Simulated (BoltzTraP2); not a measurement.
# Se: the thermopower peaks and the band gap

Selenium (Se), trigonal, space group P3₂21 (No. 154); a = 4.355 Å and c = 4.949 Å. Bands from the unnamed code with PBE and spin–orbit coupling, interpolated and summed by BoltzTraP2 with a constant relaxation time.

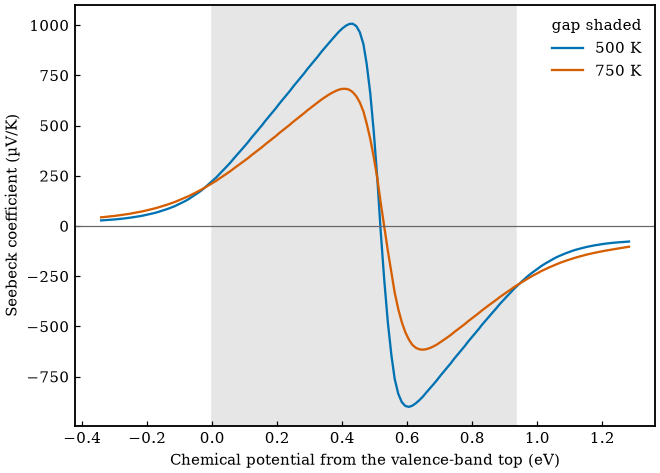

At 500 K S reaches 1007 µV/K on the hole side of the gap and −901 µV/K on the electron side. It passes through zero at 0.52 eV, where the parts of holes and electrons cancel, close to the middle of the gap. The rule of Goldsmid and Sharp, E_g ≈ 2e|S|T at the largest |S|, gives 1.01 eV; the gap of these bands is 0.93 eV. PBE tends to make gaps too small, and the peaks with them.

Values given without a source come from calculations.

Wall times in the study that this comes from, which may hold more runs than are used here (PBE, spin-orbit, Se, 3 atoms), all on 2 threads of AMD EPYC 9R45 (Zen 5), shared host:

| program | run | k-mesh | cutoff | dense mesh | wall time |
| --- | --- | --- | --- | --- | --- |
| unnamed code | SCF | 9×9×6 | 420 eV | – | 10 s |
| unnamed code | SCF, dense-mesh levels and bands, from a saved state | 9×9×6 | 420 eV | 18×18×10 | 64 s |
| BoltzTraP2 | BoltzTraP2 interpolation and integration | – | – | 18×18×10 | 2.9 s |
